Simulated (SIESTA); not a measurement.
## Sn₂Ir: 7 runs along one coordinate

System: Sn₂Ir (3 atoms in the cell).
Method: Kohn-Sham DFT of a periodic cell, PBEsol, PseudoDojo 0.4 standard, converted to PSML, no spin polarisation (SIESTA 5.4.2).

The 7 runs differ only in the geometry, by an even scaling of the cell at fixed fractional positions. The structure derives from an entry of the Crystallography Open Database.

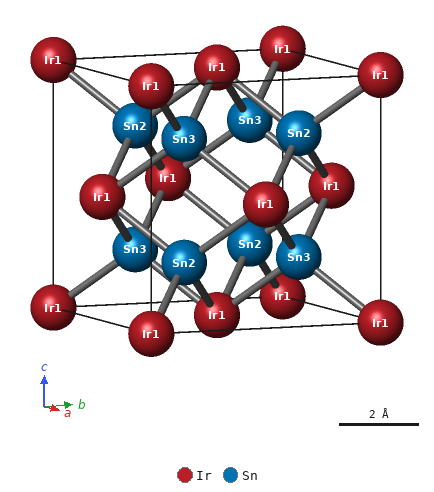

Figure 1. The structure of run 4 (ball-and-stick view of the cell 4 times as large as that of the calculation, set on its symmetry axes, seen slightly off an axis; atoms are numbered from 1 in the order of the input). An atom can appear more than once, as a periodic image.

### Input of run 4
```
SystemName                      Sn2Ir
SystemLabel                     Sn2Ir
NumberOfSpecies                 2
NumberOfAtoms                   3
%block ChemicalSpeciesLabel
  1  77 Ir
  2  50 Sn
%endblock ChemicalSpeciesLabel

LatticeConstant                 1.0 Ang
%block LatticeVectors
     0.0000000000     3.1690000000     3.1690000000
     3.1690000000     0.0000000000     3.1690000000
     3.1690000000     3.1690000000     0.0000000000
%endblock LatticeVectors
AtomicCoordinatesFormat         Fractional
%block AtomicCoordinatesAndAtomicSpecies
     0.0000000000     0.0000000000     0.0000000000  1  Ir
     0.7500000000     0.7500000000     0.7500000000  2  Sn
     0.2500000000     0.2500000000     0.2500000000  2  Sn
%endblock AtomicCoordinatesAndAtomicSpecies

%block kgrid.MonkhorstPack
    7   0   0  0.0
    0   7   0  0.0
    0   0   7  0.0
%endblock kgrid.MonkhorstPack
XC.Functional                   GGA
XC.Authors                      PBEsol
PAO.BasisSize                   DZP
PAO.EnergyShift                 0.003 Ry
Mesh.Cutoff                     800 Ry
OccupationFunction              FD
ElectronicTemperature           0.05 eV
MaxSCFIterations                120
SCF.MustConverge                false
SCF.Mixer.Method                Pulay
SCF.Mixer.Weight                0.25
SCF.Mixer.History               8
SCF.DM.Tolerance                5.0e-05
SCF.H.Tolerance                 1.0e-03 eV
WriteForces                     true
Charge.Mulliken                 end
%block PAO.Basis
  Ir 5
  n=5 0 2
    2.799 0.000
  n=6 0 2
    6.762 0.000
  n=5 1 2
    3.326 0.000
  n=6 1 1
    6.762
  n=5 2 2
    5.613 0.000
  Sn 4
  n=5 0 2
    6.406 0.000
  n=5 1 2
    8.599 0.000
  n=4 2 2
    3.767 0.000
  n=5 2 1
    8.599
%endblock PAO.Basis
```

Command:
```bash
siesta < Sn2Ir.fdf > Sn2Ir.out 2>&1
```

Run 2 differs from it as follows:
```diff
-     0.0000000000     3.1690000000     3.1690000000
-     3.1690000000     0.0000000000     3.1690000000
-     3.1690000000     3.1690000000     0.0000000000
+     0.0000000000     3.1261704254     3.1261704254
+     3.1261704254     0.0000000000     3.1261704254
+     3.1261704254     3.1261704254     0.0000000000
```

### Results, with one run withheld

| run | volume per atom (Å³) | free energy per atom, from the lowest run given (meV) | pressure (GPa) |
| --- | --- | --- | --- |
| 1 | 19.944 | 63.06 | 12.71 |
| 2 | 20.368 | ? | ? |
| 3 | 20.792 | 15.36 | 5.68 |
| 4 | 21.217 | 4.16 | 2.85 |
| 5 | 21.641 | 0.00 | 0.38 |
| 6 | 22.065 | 1.89 | −1.71 |
| 7 | 22.490 | 8.97 | −3.60 |

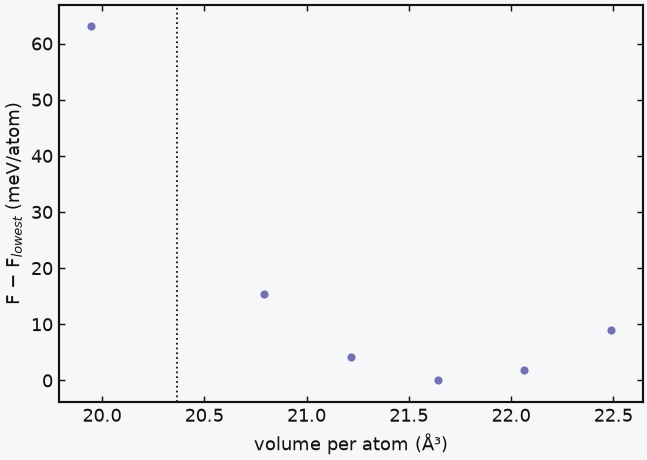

Figure 2. Free energy per atom of the runs given; the dotted line marks run 2.

What should run 2 give?

A cubic polynomial in V^(−2/3) (the Birch–Murnaghan form), fitted to the 6 runs given, misses them by at most 0.02 meV per atom. With x = V^(−2/3) − 0.13002 Å⁻², it reads F = 2.4255 + 3290.8 x + 1.097e+06 x² + 1.0131e+07 x³ (meV per atom). At run 2 it gives 34.56 meV per atom, and the run itself gives 34.57. The slope of the fit gives a pressure −dF/dV of 8.93 GPa there, and the run prints 8.91 GPa. The fit has its minimum at 21.712 Å³ per atom, where V d²F/dV² gives 114 GPa: the bulk modulus at this level, since symmetry fixes the shape and the positions.

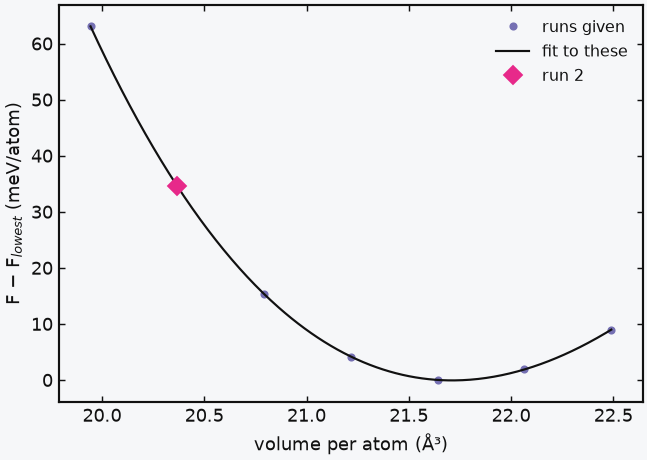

Figure 3. The fit and the withheld run.

### Some lines of the output (run 2)
```
[...]
outcell: Cell volume (Ang**3)        :     61.1038
stepf: Fermi-Dirac step function
siesta: Etot    =     -7405.821706
siesta: FreeEng =     -7405.830297
        iscf     Eharris(eV)        E_KS(eV)     FreeEng(eV)     dDmax    Ef(eV) dHmax(eV)
siesta: E_KS(eV) =            -7408.4805
siesta: E_KS - E_eggbox =     -7408.4805
siesta: Etot    =     -7408.480465
siesta: FreeEng =     -7408.485983
siesta:         Fermi =      -4.526400
siesta: Cell volume =         61.103762 Ang**3
    Orbital volume contribution        =           3.705411 eV
```

Notes on the run: xc_check: WARNING: Pseudopotential generated with GGA PBE functional. Points of doubt noted for this run: mulliken charges of long orbitals; valence orbitals made in semicore potential. Spin–orbit coupling is left out, which matters for Ir. With a small basis of atomic orbitals these values can differ much from converged plane-wave results.

Timing: 7 timed runs behind this (PBEsol single point; inputs of 3 atoms) needed 90 s to 1.8 min of wall time each (median 94 s), on one thread of Arm Neoverse V1. The hosts were shared with other jobs.
